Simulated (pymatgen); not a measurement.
# X-ray and neutron powder patterns of BaMoP₂O₈

BaMoP₂O₈ (space group C2/m, No. 12), a = 8.211 Å, b = 5.276 Å, c = 7.816 Å and β = 94.8°. The two patterns below are simulations from the same structure, for Cu Kα₁ radiation (1.5406 Å) and neutrons of 1.494 Å (without magnetic scattering). The axis d doesn’t depend on the wavelength, so lines of the same planes stand at the same place.

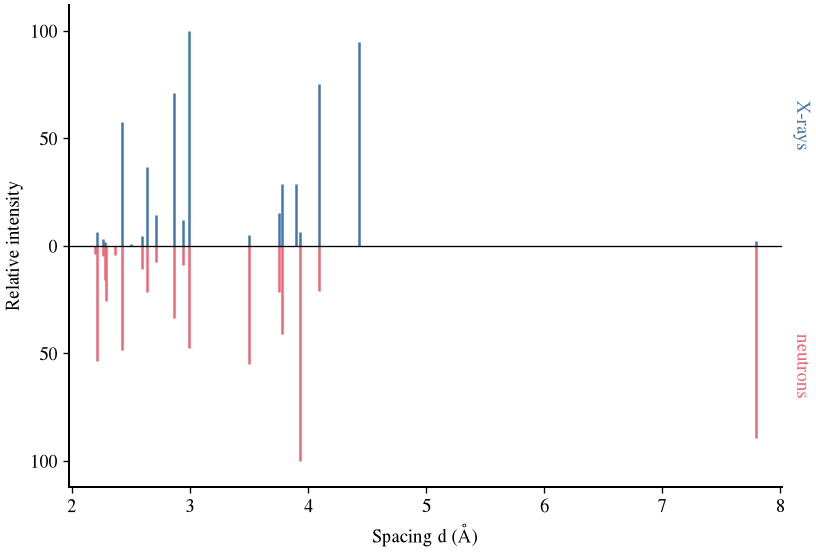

In the range that both cover, (112̄) (d = 2.994 Å) is the strongest line with X-rays and (111̄) (d = 3.930 Å) with neutrons. (111̄) goes from 6 % with X-rays to 100 % with neutrons. (200) goes from 75 % with X-rays to 21 % with neutrons. X-rays scatter from electrons, so Ba with 56 of them outweighs O with 8, and the atoms' scattering falls off towards small d. Neutrons scatter from nuclei, without such a fall-off, and with scattering lengths that have nothing to do with the number of electrons: 5.1 fm for Ba, 6.7 fm for Mo, 5.1 fm for P and 5.8 fm for O. The X-ray pattern was computed with B factors of 0.3 to 0.6 Å², the neutron pattern with B factors of 1.0 to 1.5 Å². Both patterns are scaled to their strongest line in the range shown; lines under about 2 % are missing.

Run times and hardware (pymatgen, BaMoP2O8), all on 1 thread of Arm Neoverse V2, shared host:

| run | wall time |
| --- | --- |
| X-ray powder pattern | 1.3 s |
| neutron powder pattern | 1.5 s |
